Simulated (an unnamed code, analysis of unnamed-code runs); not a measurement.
# K2TiF6 (P-3m1): V_Ti, q = 0

Wanted: the geometry of V_Ti at charge 0 in K2TiF6 (P-3m1), and the states that it brings. We take a cell of 54 host atoms with 1 Ti taken out.

Method: plane-wave PAW DFT, r2SCAN; relaxation and single points of a defect supercell, in the unnamed code.

**1. The starting structure**

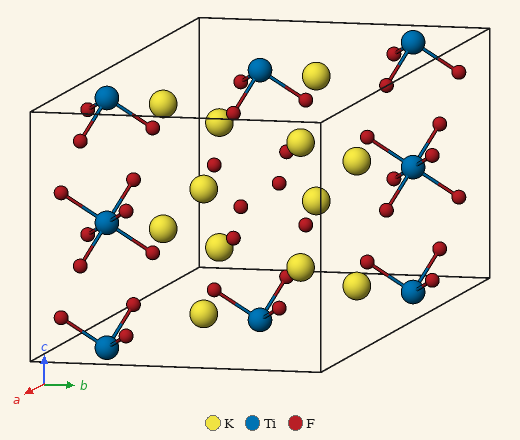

The starting structure, seen from a free direction (potassium yellow, titanium blue, fluorine red). Some periodic images of atoms are drawn too.

The cell holds 53 atoms: 12 K, 5 Ti and 36 F. Cell: a = 9.876 Å, b = 9.876 Å, c = 9.207 Å, α = 90.0°, β = 90.0°, γ = 120.0°. It derives from K2TiF6 (space group P-3m1). Nearest the centre at fractional (0.333, 0.667, 0.500): F48 at 1.87 Å, F14 at 1.87 Å, F46 at 1.87 Å, F16 at 1.87 Å, F52 at 1.87 Å, F11 at 1.87 Å, K32 at 3.57 Å, K1 at 3.57 Å.

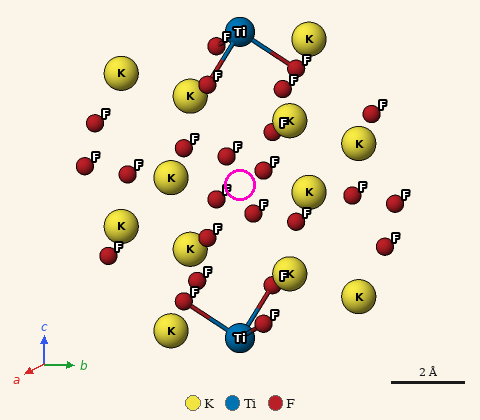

The atoms within 5 Å of the centre. A ring marks the centre wherever it is empty.

Coordinates:

```xyz
53
Lattice="8.5531 4.9381 0.0000 -8.5531 4.9381 0.0000 0.0000 0.0000 9.2071" Properties=species:S:1:pos:R:3 pbc="T T T"
K    -5.7020    3.2921    3.2239
K     0.0000    3.2921    3.2239
K     5.7020    3.2921    3.2239
K    -2.8510    1.6460    1.3797
K     2.8510    1.6460    1.3797
K     0.0000    6.5842    1.3797
Ti    0.0000    0.0000    0.0000
Ti   -2.8510    4.9381    0.0000
Ti    2.8510    4.9381    0.0000
F     1.3483    0.7784    3.5605
F    -1.5027    5.7166    3.5605
F     4.1993    5.7166    3.5605
F    -1.3483    0.7784    3.5605
F    -4.1993    5.7166    3.5605
F     1.5027    5.7166    3.5605
F    -2.8510    3.3812    3.5605
F     2.8510    3.3812    3.5605
F     0.0000    8.3193    3.5605
F     0.0000    1.5569    1.0431
F    -2.8510    6.4950    1.0431
F     2.8510    6.4950    1.0431
F    -4.1993    4.1597    1.0431
F     1.5027    4.1597    1.0431
F     7.2048    4.1597    1.0431
F    -7.2048    4.1597    1.0431
F    -1.5027    4.1597    1.0431
F     4.1993    4.1597    1.0431
K    -5.7020    3.2921    7.8275
K     0.0000    3.2921    7.8275
K     5.7020    3.2921    7.8275
K    -2.8510    1.6460    5.9832
K     2.8510    1.6460    5.9832
K     0.0000    6.5842    5.9832
Ti    0.0000    0.0000    4.6036
Ti    2.8510    4.9381    4.6036
F     1.3483    0.7784    8.1640
F    -1.5027    5.7166    8.1640
F     4.1993    5.7166    8.1640
F    -1.3483    0.7784    8.1640
F    -4.1993    5.7166    8.1640
F     1.5027    5.7166    8.1640
F    -2.8510    3.3812    8.1640
F     2.8510    3.3812    8.1640
F     0.0000    8.3193    8.1640
F     0.0000    1.5569    5.6467
F    -2.8510    6.4950    5.6467
F     2.8510    6.4950    5.6467
F    -4.1993    4.1597    5.6467
F     1.5027    4.1597    5.6467
F     7.2048    4.1597    5.6467
F    -7.2048    4.1597    5.6467
F    -1.5027    4.1597    5.6467
F     4.1993    4.1597    5.6467
```

Known beforehand: the electronic dielectric constant, (2.35, 2.35, 2.30), and the static one, (9.48, 9.48, 10.72), from a response run on this crystal (DFPT, PBEsol) at that run's own cell.

The cell's shortest repeat is 9.2 Å.

**2. Geometry, r2SCAN**

Random displacements of about 0.05 Å break the site symmetry at the start, so that the relaxation can reach a distorted minimum if there is one. Forces are taken at the zone centre alone.

q0.relax_smeared/input.yaml

```yaml
crystal:
  lattice:
    - [8.55307385, 4.93811949, 0.0]
    - [-8.55307385, 4.93811949, 0.0]
    - [0.0, 0.0, 4.60356308]
  atoms:
    - { symbol: K, position: [0.0, 0.66666667, 0.70030452] }
    - { symbol: K, position: [0.33333333, 0.33333333, 0.70030452] }
    - { symbol: K, position: [0.66666667, 0.0, 0.70030452] }
    - { symbol: K, position: [0.0, 0.33333333, 0.29969548] }
    - { symbol: K, position: [0.33333333, 0.0, 0.29969548] }
    - { symbol: K, position: [0.66666667, 0.66666667, 0.29969548] }
    - { symbol: Ti, position: [0.0, 0.0, 0.0] }
    - { symbol: Ti, position: [0.33333333, 0.66666667, 0.0] }
    - { symbol: Ti, position: [0.66666667, 0.33333333, 0.0] }
    - { symbol: F, position: [0.15764019, 0.0, 0.77341388] }
    - { symbol: F, position: [0.49097353, 0.66666667, 0.77341388] }
    - { symbol: F, position: [0.82430686, 0.33333333, 0.77341388] }
    - { symbol: F, position: [0.0, 0.15764019, 0.77341388] }
    - { symbol: F, position: [0.33333333, 0.82430686, 0.77341388] }
    - { symbol: F, position: [0.66666667, 0.49097353, 0.77341388] }
    - { symbol: F, position: [0.17569314, 0.50902647, 0.77341388] }
    - { symbol: F, position: [0.50902647, 0.17569314, 0.77341388] }
    - { symbol: F, position: [0.84235981, 0.84235981, 0.77341388] }
    - { symbol: F, position: [0.15764019, 0.15764019, 0.22658612] }
    - { symbol: F, position: [0.49097353, 0.82430686, 0.22658612] }
    - { symbol: F, position: [0.82430686, 0.49097353, 0.22658612] }
    - { symbol: F, position: [0.17569314, 0.66666667, 0.22658612] }
    - { symbol: F, position: [0.50902647, 0.33333333, 0.22658612] }
    - { symbol: F, position: [0.84235981, 0.0, 0.22658612] }
    - { symbol: F, position: [0.0, 0.84235981, 0.22658612] }
    - { symbol: F, position: [0.33333333, 0.50902647, 0.22658612] }
    - { symbol: F, position: [0.66666667, 0.17569314, 0.22658612] }
  supercell: [1, 1, 2]
  defects: [{ vacancy: 34 }]
basis:
  ecutwfc: 500
  xc_grid: 2
hamiltonian:
  xc: r2scan
  pseudopotentials: { kind: paw, paw: { folder: soft_1 } }
kpoints:
  mp_grid: { grid: [1, 1, 1] }
scf:
  occupations: { method: fermi_dirac, width: 0.01 }
  max_iter: 100
output:
  forces: true
  charged_corrections: { epsilon: [2.35, 2.35, 2.3], static_epsilon: [9.48, 9.48, 10.72] }
relax:
  f_tol: 0.01
  max_steps: 80
  random_displacement: { amplitude: 0.05, seed: 1941 }
checkpoint:
  write: "../q0.relax_smeared.run"
  compress: false
  write_wavefunctions: true
  write_every: 100000
```

Run with:

```bash
dft run input.yaml --threads 4 --pin off --max-ram 11304MiB --backend cpu --events-out ev --progress --plain --runs-dir out
```

Numbers of over 12 decimals in the logs are rounded to 6 here.

What it wrote:

```text
[... repeated set-up lines and file paths are left out, and long positions are rounded to six places ...]
Engine: dft, aarch64-unknown-linux-gnu
Pseudopotentials: kind: paw
Pseudopotential: K, paw, valence charge 9, recommended cutoff 500 eV (meta_gga), soft_1/K.paw
Pseudopotential: Ti, paw, valence charge 12, recommended cutoff 500 eV (meta_gga), soft_1/Ti.paw
Pseudopotential: F, paw, valence charge 7, recommended cutoff 500 eV (meta_gga), soft_1/F.paw
Functional definition: r2SCAN
  parameter k0 = 0.174
  parameter k1 = 0.065
  parameter a1 = 4.9479
  exchange = r2scan_x(k0 = k0, k1 = k1, a1 = a1)
  correlation = r2scan_c
Crystal: 53 atoms, lattice volume = 777.746 Å³
Basis set: ecut = 500 eV, 19761 PW (Γ), exchange–correlation on 150×150×144 points (8 copies of the dense FFT grid, shifted against one another)
Bands: 263, of which v1, the nominal top of the filled ones, is band 210 counted from 1 (209 counted from 0)
Symmetry: 1 space group operations
k-points: 1
Non-local potential: K, projectors of the file, l = 0: 3, l = 1: 2, l = 2: 2
Non-local potential: Ti, projectors of the file, l = 0: 3, l = 1: 2, l = 2: 3, l = 3: 1
Non-local potential: F, projectors of the file, l = 0: 2, l = 1: 2, l = 2: 1
PAW form: soft (Blöchl's): semilocal exchange-correlation on the pseudo side does not see the compensation charge
PAW frozen core: K, regenerated for the run's functional (the file was generated under x = pbe(κ = 0.804, μ = 0.219515), c = pbe(β = 0.066725))
PAW frozen core: Ti, regenerated for the run's functional (the file was generated under x = pbe(κ = 0.804, μ = 0.219515), c = pbe(β = 0.066725))
PAW frozen core: F, regenerated for the run's functional (the file was generated under x = pbe(κ = 0.804, μ = 0.219515), c = pbe(β = 0.066725))
PAW one-centre angular grid: K, 302 points (default); XC on 160 Gauss nodes
PAW one-centre angular grid: Ti, 590 points (default); XC on 160 Gauss nodes
PAW one-centre angular grid: F, 302 points (default); XC on 160 Gauss nodes
Initial density: superposition of atomic densities (chi_scale 0.1, normalization cell, long waves kept (reshape's long-wave potential 0.44 eV rms))
Initial wavefunctions: pseudopotential atomic-orbital guess
Functional: x = r2scan, c = r2scan; τ floored in thin density (d = 2e-4 eV/Å³)
SCF iter   1: F=—  HF=-60290.218781 eV  |F-HF|=—  |Δ(HF+E_count)|=         —  Δρ=3.04e-1  dr2=1.48e3  dr2_τ=2.79e1  ethr=3.10e-3  ⟨swp⟩=6.0  Hψ=987  notcnv=0  defer=24
preconditioner: auto → Resta (q_TF=auto, 2.462 Å⁻¹)  ε∞=4.8  [insulator: Δε(μ)=0.023 eV  Ē_g=11.728 eV  σ=0.010 eV  W_gap=0.52  n_scr=198 (ndim 8)  ℏωp=22.9 eV  f_vac=0.001  D(μ)=97.48/eV (n_scr^D=1410)  ε∞_Penn≈4.8]
SCF iter   2: F=—  HF=-60412.249077 eV  |F-HF|=—  |Δ(HF+E_count)|=    1.22e2  Δρ=2.39e-1  dr2=4.73e2  dr2_τ=4.38e1  ethr=3.10e-3  ⟨swp⟩=8.0  Hψ=1021  notcnv=0  defer=40
SCF iter   3: F=—  HF=-60306.833287 eV  |F-HF|=—  |Δ(HF+E_count)|=    1.05e2  Δρ=1.40e-1  dr2=2.37e2  dr2_τ=6.35e0  ethr=3.10e-3  ⟨swp⟩=5.0  Hψ=647  notcnv=0  defer=42
SCF iter   4: F=—  HF=-60279.128283 eV  |F-HF|=—  |Δ(HF+E_count)|=    2.77e1  Δρ=1.21e-1  dr2=1.87e2  dr2_τ=5.36e0  ethr=3.10e-3  ⟨swp⟩=3.0  Hψ=525  notcnv=0  defer=45
SCF iter   5: F=—  HF=-60255.168804 eV  |F-HF|=—  |Δ(HF+E_count)|=    2.40e1  Δρ=9.16e-2  dr2=1.04e2  dr2_τ=2.75e0  ethr=3.10e-3  ⟨swp⟩=2.0  Hψ=518  notcnv=0  defer=45
SCF iter   6: F=—  HF=-60249.929430 eV  |F-HF|=—  |Δ(HF+E_count)|=    5.24e0  Δρ=8.11e-2  dr2=6.34e1  dr2_τ=2.02e0  ethr=3.10e-3  ⟨swp⟩=2.0  Hψ=489  notcnv=0  defer=45
SCF iter   7: F=—  HF=-60250.764818 eV  |F-HF|=—  |Δ(HF+E_count)|=   8.35e-1  Δρ=8.49e-2  dr2=6.74e1  dr2_τ=2.34e0  ethr=3.10e-3  ⟨swp⟩=2.0  Hψ=489  notcnv=0  defer=45
SCF iter   8: F=—  HF=-60251.342953 eV  |F-HF|=—  |Δ(HF+E_count)|=   5.78e-1  Δρ=8.11e-2  dr2=4.84e1  dr2_τ=2.18e0  ethr=3.10e-3  ⟨swp⟩=3.0  Hψ=490  notcnv=0  defer=46
SCF iter   9: F=—  HF=-60250.283090 eV  |F-HF|=—  |Δ(HF+E_count)|=    1.06e0  Δρ=1.02e-1  dr2=9.83e1  dr2_τ=3.38e0  ethr=3.10e-3  ⟨swp⟩=4.0  Hψ=710  notcnv=0  defer=45
SCF iter  10: F=—  HF=-60246.321421 eV  |F-HF|=—  |Δ(HF+E_count)|=    3.96e0  Δρ=7.30e-2  dr2=3.71e1  dr2_τ=1.39e0  ethr=3.10e-3  ⟨swp⟩=2.0  Hψ=455  notcnv=0  defer=45
SCF iter  11: F=—  HF=-60246.543983 eV  |F-HF|=—  |Δ(HF+E_count)|=   2.23e-1  Δρ=9.15e-2  dr2=7.93e1  dr2_τ=2.92e0  ethr=3.10e-3  ⟨swp⟩=2.0  Hψ=474  notcnv=0  defer=45
SCF iter  12: F=—  HF=-60246.069566 eV  |F-HF|=—  |Δ(HF+E_count)|=   4.74e-1  Δρ=9.03e-2  dr2=7.92e1  dr2_τ=2.95e0  ethr=3.10e-3  ⟨swp⟩=2.0  Hψ=224  notcnv=0  defer=45
SCF iter  13: F=—  HF=-60245.286877 eV  |F-HF|=—  |Δ(HF+E_count)|=   7.83e-1  Δρ=8.19e-2  dr2=6.48e1  dr2_τ=2.48e0  ethr=3.10e-3  ⟨swp⟩=1.0  Hψ=303  notcnv=0  defer=45
SCF iter  14: F=—  HF=-60244.374159 eV  |F-HF|=—  |Δ(HF+E_count)|=   9.13e-1  Δρ=5.11e-2  dr2=2.30e1  dr2_τ=1.25e0  ethr=3.10e-3  ⟨swp⟩=2.0  Hψ=224  notcnv=0  defer=45
SCF iter  15: F=—  HF=-60246.604420 eV  |F-HF|=—  |Δ(HF+E_count)|=    2.23e0  Δρ=8.82e-2  dr2=7.76e1  dr2_τ=2.91e0  ethr=3.10e-3  ⟨swp⟩=2.0  Hψ=373  notcnv=0  defer=44  recentre
SCF iter  16: F=—  HF=-60244.141709 eV  |F-HF|=—  |Δ(HF+E_count)|=    2.46e0  Δρ=3.65e-2  dr2=9.92e0  dr2_τ=3.74e-1  ethr=3.10e-3  ⟨swp⟩=2.0  Hψ=311  notcnv=0  defer=44
SCF iter  17: F=—  HF=-60244.059423 eV  |F-HF|=—  |Δ(HF+E_count)|=   8.23e-2  Δρ=3.19e-2  dr2=6.36e0  dr2_τ=3.38e-1  ethr=2.36e-3  ⟨swp⟩=1.0  Hψ=303  notcnv=0  defer=44
SCF iter  18: F=—  HF=-60244.313016 eV  |F-HF|=—  |Δ(HF+E_count)|=   2.54e-1  Δρ=4.79e-2  dr2=1.74e1  dr2_τ=7.32e-1  ethr=1.51e-3  ⟨swp⟩=1.0  Hψ=219  notcnv=0  defer=44  recentre
SCF iter  19: F=—  HF=-60244.198059 eV  |F-HF|=—  |Δ(HF+E_count)|=   1.15e-1  Δρ=5.43e-2  dr2=2.81e1  dr2_τ=9.17e-1  ethr=1.51e-3  ⟨swp⟩=1.0  Hψ=219  notcnv=0  defer=44
SCF iter  20: F=—  HF=-60244.262155 eV  |F-HF|=—  |Δ(HF+E_count)|=   6.41e-2  Δρ=4.40e-2  dr2=1.43e1  dr2_τ=6.99e-1  ethr=1.51e-3  ⟨swp⟩=1.0  Hψ=219  notcnv=0  defer=44
SCF iter  21: F=—  HF=-60244.118512 eV  |F-HF|=—  |Δ(HF+E_count)|=   1.44e-1  Δρ=4.31e-2  dr2=1.43e1  dr2_τ=4.69e-1  ethr=1.51e-3  ⟨swp⟩=1.0  Hψ=303  notcnv=0  defer=44
SCF iter  22: F=—  HF=-60244.004062 eV  |F-HF|=—  |Δ(HF+E_count)|=   1.14e-1  Δρ=2.36e-2  dr2=4.08e0  dr2_τ=1.47e-1  ethr=1.51e-3  ⟨swp⟩=1.0  Hψ=219  notcnv=0  defer=44
SCF iter  23: F=—  HF=-60243.954434 eV  |F-HF|=—  |Δ(HF+E_count)|=   4.96e-2  Δρ=1.85e-2  dr2=2.35e0  dr2_τ=9.32e-2  ethr=9.71e-4  ⟨swp⟩=1.0  Hψ=219  notcnv=0  defer=44
SCF iter  24: F=—  HF=-60243.960498 eV  |F-HF|=—  |Δ(HF+E_count)|=   6.06e-3  Δρ=2.53e-2  dr2=5.45e0  dr2_τ=1.99e-1  ethr=5.59e-4  ⟨swp⟩=1.0  Hψ=219  notcnv=0  defer=44  recentre
[...]
relax step  18: F+E_penalty+E_count = -60247.49605736 eV  Δ(F+E_penalty+E_count) = -1.361e-2 eV  max|allowed force component| = 2.136e-1 eV/Å  Δτ_max = 0.1500 Å  (10 SCF iters, dr2 threshold 1.22e-7 eV, accepted)
relax step  19: F+E_penalty+E_count = -60247.51626712 eV  Δ(F+E_penalty+E_count) = -2.021e-2 eV  max|allowed force component| = 3.826e-1 eV/Å  Δτ_max = 0.1427 Å  (7 SCF iters, dr2 threshold 3.54e-5 eV, accepted)
relax step  20: F+E_penalty+E_count = -60247.54641697 eV  Δ(F+E_penalty+E_count) = -3.015e-2 eV  max|allowed force component| = 2.539e-1 eV/Å  Δτ_max = 0.1376 Å  (7 SCF iters, dr2 threshold 1.00e-4 eV, accepted)
relax step  21: F+E_penalty+E_count = -60247.58747157 eV  Δ(F+E_penalty+E_count) = -4.105e-2 eV  max|allowed force component| = 2.970e-1 eV/Å  Δτ_max = 0.1958 Å  (8 SCF iters, dr2 threshold 2.84e-5 eV, accepted)
relax step  22: F+E_penalty+E_count = -60247.61373153 eV  Δ(F+E_penalty+E_count) = -2.626e-2 eV  max|allowed force component| = 2.067e-1 eV/Å  Δτ_max = 0.1976 Å  (8 SCF iters, dr2 threshold 3.88e-5 eV, accepted)
relax step  23: F+E_penalty+E_count = -60247.62012649 eV  Δ(F+E_penalty+E_count) = -6.395e-3 eV  max|allowed force component| = 1.367e-1 eV/Å  Δτ_max = 0.1805 Å  (8 SCF iters, dr2 threshold 2.07e-5 eV, accepted)
relax step  24: F+E_penalty+E_count = -60247.62479094 eV  Δ(F+E_penalty+E_count) = -4.664e-3 eV  max|allowed force component| = 1.353e-1 eV/Å  Δτ_max = 0.0622 Å  (7 SCF iters, dr2 threshold 8.17e-6 eV, accepted)
relax step  25: F+E_penalty+E_count = -60247.62816719 eV  Δ(F+E_penalty+E_count) = -3.376e-3 eV  max|allowed force component| = 1.114e-1 eV/Å  Δτ_max = 0.0583 Å  (7 SCF iters, dr2 threshold 8.00e-6 eV, accepted)
relax step  26: F+E_penalty+E_count = -60247.63239850 eV  Δ(F+E_penalty+E_count) = -4.231e-3 eV  max|allowed force component| = 1.694e-2 eV/Å  Δτ_max = 0.0265 Å  (7 SCF iters, dr2 threshold 8.43e-6 eV, accepted)
relax step  27: F+E_penalty+E_count = -60247.63239879 eV  Δ(F+E_penalty+E_count) = -2.886e-7 eV  max|allowed force component| = 1.737e-2 eV/Å  Δτ_max = 0.0000 Å  (4 SCF iters, accepted)
SCF iter   1: F=—  HF=-60247.619750 eV  |F-HF|=—  |Δ(HF+E_count)|=         —  Δρ=1.13e-3  dr2=3.53e-3  dr2_τ=4.78e-2  ethr=8.50e-6  ⟨swp⟩=6.0  Hψ=713  notcnv=0  defer=48
SCF iter   2: F=—  HF=-60247.630995 eV  |F-HF|=—  |Δ(HF+E_count)|=   1.12e-2  Δρ=5.35e-4  dr2=7.36e-4  dr2_τ=1.32e-4  ethr=8.40e-7  ⟨swp⟩=2.0  Hψ=517  notcnv=0  defer=48
SCF iter   3: F=—  HF=-60247.631080 eV  |F-HF|=—  |Δ(HF+E_count)|=   8.45e-5  Δρ=2.15e-4  dr2=2.12e-4  dr2_τ=2.80e-5  ethr=1.75e-7  ⟨swp⟩=2.0  Hψ=407  notcnv=0  defer=48
SCF iter   4: F=—  HF=-60247.631062 eV  |F-HF|=—  |Δ(HF+E_count)|=   1.75e-5  Δρ=6.58e-5  dr2=1.91e-5  dr2_τ=2.08e-6  ethr=5.04e-8  ⟨swp⟩=2.0  Hψ=406  notcnv=0  defer=48
SCF iter   5: F=—  HF=-60247.632795 eV  |F-HF|=—  |Δ(HF+E_count)|=   1.73e-3  Δρ=2.55e-5  dr2=4.47e-6  dr2_τ=3.91e-7  ethr=4.55e-9  ⟨swp⟩=2.0  Hψ=405  notcnv=0  defer=48
SCF iter   6: F=—  HF=-60247.632794 eV  |F-HF|=—  |Δ(HF+E_count)|=   3.52e-7  Δρ=9.44e-6  dr2=6.06e-7  dr2_τ=5.87e-8  ethr=1.06e-9  ⟨swp⟩=2.0  Hψ=374  notcnv=0  defer=48
SCF iter   7: F=—  HF=-60247.632794 eV  |F-HF|=—  |Δ(HF+E_count)|=   9.60e-8  Δρ=4.76e-6  dr2=1.14e-7  dr2_τ=1.11e-8  ethr=1.44e-10  ⟨swp⟩=2.0  Hψ=359  notcnv=0  defer=48
SCF iter   8: F=-60247.632794 eV  HF=-60247.632794 eV  |F-HF|=7.89e-9  |Δ(HF+E_count)|=   5.56e-8  Δρ=1.64e-6  dr2=1.66e-8  dr2_τ=1.18e-9  ethr=2.38e-11  ⟨swp⟩=3.0  Hψ=686  notcnv=0
SCF 28 converged in 8 iterations: F = -60247.632794 eV  dr2 = 1.66e-8
relax step  28: F+E_penalty+E_count = -60247.63279432 eV  Δ(F+E_penalty+E_count) = -3.955e-4 eV  max|allowed force component| = 5.338e-3 eV/Å  Δτ_max = 0.0069 Å  (8 SCF iters, accepted)
NSCF: frozen V_eff on 1 k-points
the band table was solved once a step of the walk had ended and its energy, with any forces and stress, was formed, with the checks that follow a solve (1000 applications of the Hamiltonian). They found nothing against the state; [...]
iter 1 solved again at ethr=3.93e-12 eV; its pass at ethr=3.10e-3 eV (dr2=1.65e-8 eV) is discarded
SCF iter   1: F=—  HF=-60247.632794 eV  |F-HF|=—  |Δ(HF+E_count)|=         —  Δρ=1.64e-6  dr2=1.66e-8  dr2_τ=1.18e-9  ethr=3.93e-12  ⟨swp⟩=1.0  Hψ=732  notcnv=0
SCF iter   2: F=-60247.632794 eV  HF=-60247.632794 eV  |F-HF|=4.95e-10  |Δ(HF+E_count)|=  8.66e-10  Δρ=6.04e-7  dr2=3.22e-9  dr2_τ=3.41e-10  ethr=3.93e-12  ⟨swp⟩=3.0  Hψ=679  notcnv=0
SCF 29 converged in 2 iterations: F = -60247.632794 eV  dr2 = 3.22e-9
NSCF: frozen V_eff on 1 k-points
the band table was solved once a step of the walk had ended and its energy, with any forces and stress, was formed, with the checks that follow a solve (790 applications of the Hamiltonian). They found nothing against the state; [...]
SCF converged after 2 iterations
Free energy (F): -60247.632794 eV
Harris-Foulkes:  -60247.632794 eV  (|F-HF|=4.95e-10)
Internal energy: -60247.632794 eV  (E = F + TS)
E sigma→0 (E₀):  -60247.632794 eV
Fermi energy:    3.630012 eV
--- Per-component energies (eV) ---
  E_band       = -4297.542569
  E_kinetic    = 11604.712423
  E_local      = -36467.304913  (includes V_loc(G=0)·N_el)
  E_nonlocal   = 3540.174265
  E_hartree    = 13777.024504
  E_xc         = -4934.754068
  E_vxc        = -7106.992623  (∫ρ·V_xc dr)
  E_paw        = -22151.509622  (= ΣΔE_a)
  E_vpaw       = -3910.666231  (= ΣTr[D̂ρ^β])
  E_aug_tail   = 0.010099  (compensation charges beyond the density's cutoff)
  E_vtau       = 488.474570  (kinetic-family band-sum trace: ∫τ·v_τ [+ j·A + Jᵃ·Aᵃ] dr)
  E_ewald      = -25611.233876
  E_core_change = -4.751606  (= ΣΔE_core)
  E_smearing   = -0.000000  (= −TS)
  E_closure    = 0.000000  (closes the sum)
  Σ components = -60247.632794   (vs F -60247.632794, Δ=0.00e0)
--- Forces (eV/Å), atoms counted from 1 ---
  atom   1  K      0.00184608     0.00028147     0.00137441
  atom   2  K     -0.00069249     0.00069563     0.00032460
  atom   3  K      0.00091456    -0.00199808     0.00184889
  [... 7 atoms left out ...]
  atom  11  F      0.00252842     0.00039874    -0.00120250
  [... 2 atoms left out ...]
  atom  14  F      0.00017160     0.00047636     0.00064218
  [... 1 atom left out ...]
  atom  16  F     -0.00070651     0.00132378     0.00286686
  [... 14 atoms left out ...]
  atom  31  K      0.00146012     0.00092473    -0.00196881
  atom  32  K      0.00051184    -0.00077389    -0.00073058
  [... 13 atoms left out ...]
  atom  46  F      0.00009093     0.00203943    -0.00060923
  [... 1 atom left out ...]
  atom  48  F     -0.00182923    -0.00123360     0.00345600
  [... 3 atoms left out ...]
  atom  52  F     -0.00009556    -0.00210859    -0.00303967
  [... 1 atom left out ...]
  max |Σ_I F_I| component: 6.16e-4 eV/Å
--- Band table (eV) ---
  k-point 0: bands = ["-56.7675", "-56.5913", "-56.5910", "-56.4321", [... 255 left out ...] "13.2518", "13.3226", "13.4290", "13.4569"]
--- Relaxed structure (28 steps of the walk, 26 accepted, 0 SCFs on fresh bases) ---
  F+E_penalty+E_count = -60247.63279432 eV   max|allowed force component| = 5.338e-3 eV/Å
  atoms:
    - { symbol: K, position: [-0.006157, 0.667024, 0.379192] }
    - { symbol: K, position: [0.362100, 0.355017, 0.338871] }
    - { symbol: K, position: [0.672968, -0.020532, 0.338245] }
    [... 7 atoms left out ...]
    - { symbol: F, position: [0.545315, 0.668236, 0.385344] }
    [... 2 atoms left out ...]
    - { symbol: F, position: [0.327600, 0.775476, 0.357764] }
    [... 1 atom left out ...]
    - { symbol: F, position: [0.257769, 0.500868, 0.508926] }
    [... 14 atoms left out ...]
    - { symbol: K, position: [-0.006202, 0.353671, 0.660483] }
    - { symbol: K, position: [0.304715, -0.021995, 0.659824] }
    [... 13 atoms left out ...]
    - { symbol: F, position: [0.409065, 0.831844, 0.490026] }
    [... 1 atom left out ...]
    - { symbol: F, position: [0.121534, 0.664786, 0.613292] }
    [... 3 atoms left out ...]
    - { symbol: F, position: [0.339229, 0.557509, 0.641177] }
    [... 1 atom left out ...]
```

It took 9.6 min on 4 threads of Arm Neoverse V1, shared host; peak memory 1.4 GiB.

(Continued in part 2 of 2.)

[Logs are printed without paths, hosts, clocks, repeated set-up lines and the standing remarks that a program may print on its own settings, such as how far it seeks lower states.]

[Hosts, paths, dates, database ids (printed as entryN), source tags and the programs' standing remarks are cut or masked in the printed files.]

[A defect's name tells the site on which it was built; relaxed atoms can leave that site.]

[For some hosts the program warned that the k-mesh of the response run may be too coarse for force constants and the static dielectric constant; such warnings are not shown here.]
